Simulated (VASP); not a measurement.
# How the atoms of SrTiO₃ vibrate

Tausonite (SrTiO₃) in the cubic space group Pm3̄m, a = 3.968 Å. The arrows show how the atoms move in three of the vibrations at the zone centre; half a period later all arrows turn round. Modes computed with PBE+U in VASP (6 × 6 × 6 k-points), at the computed lattice constants.

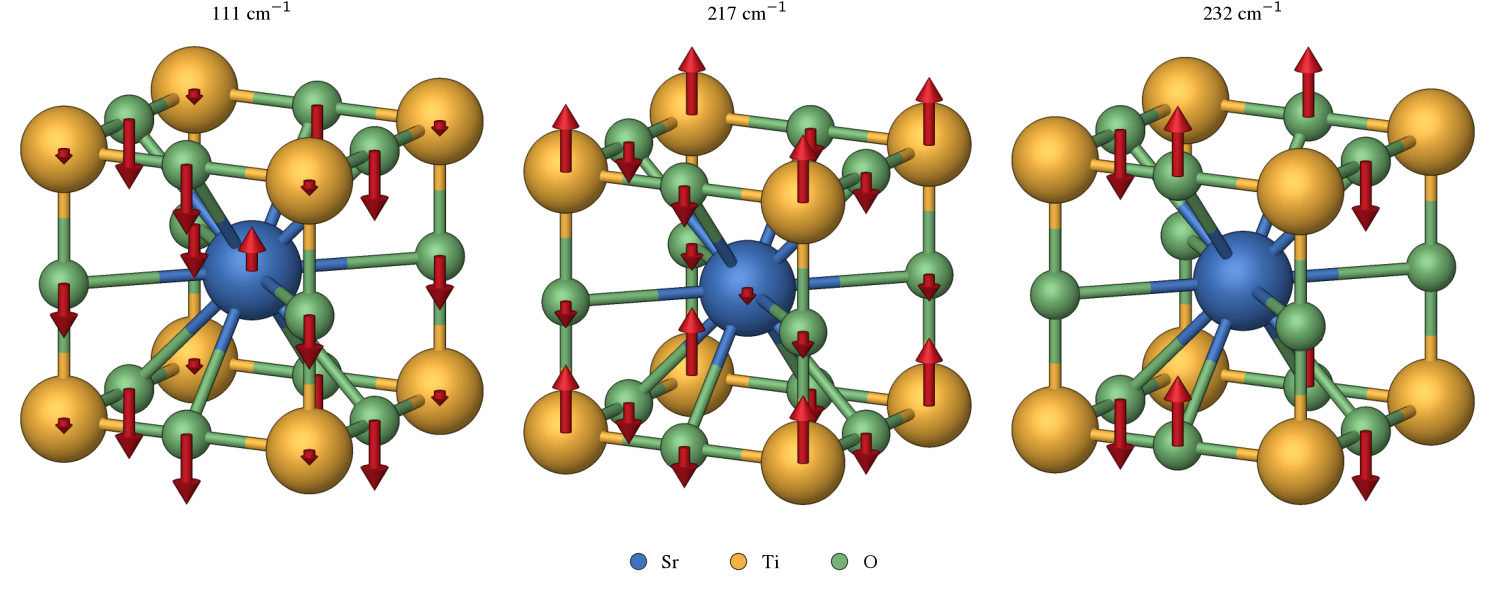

The mode at 111 cm⁻¹ is threefold, so the motion can also point elsewhere; in it O has 53 % of the kinetic energy. The mode at 217 cm⁻¹ is threefold, so the motion can also point elsewhere; in it Ti has 71 % of the kinetic energy. The mode at 232 cm⁻¹ is threefold, so the motion can also point elsewhere; in it only O atoms move.

The lowest polar modes of SrTiO₃ at the zone centre depend strongly on volume, functional and k-points, so their values here are no measure of the real ones.

The run (VASP, finite displacements, PBE+U, spin-polarised, SrTiO3, 5 atoms, k-mesh 6×6×6, cutoff 520 eV) took 1.8 min on 4 MPI ranks of Intel Xeon 6975P-C (Granite Rapids), shared host.
